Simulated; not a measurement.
# Knight shift of K: the part of the electron spins

K in the cubic space group Im3̄m. In a metal the field turns over some spins near the Fermi level, and their density at a nucleus adds to the field there. This was computed with PBE, by applying a field of 400 T to the spins on an 18 × 18 × 18 k-mesh and dividing the contact field by it.

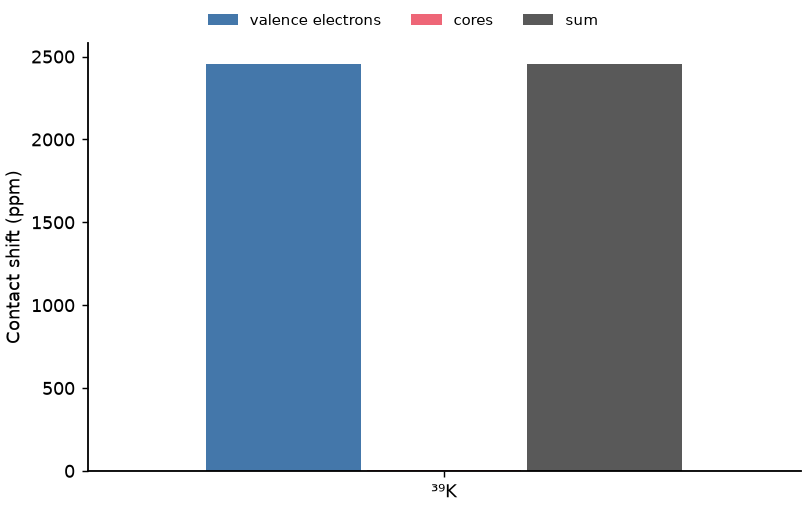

³⁹K has a contact shift of 2457 ppm (0.25 %). The cores add next to nothing. With only a 6 × 6 × 6 mesh the shift of K comes to 6378 ppm; such shifts need dense meshes.

Measured cost of this study's runs, whether or not they are used above (PBE, spin-polarised, K, 1 atom, cutoff 420 eV), all on 2 threads of Arm Neoverse N1, shared host:

| run | k-mesh | wall time |
| --- | --- | --- |
| SCF, fields at the nuclei and DOS | 18×18×18 | 36 s |
| SCF and fields at the nuclei | 6×6×6 | 6.1 s |
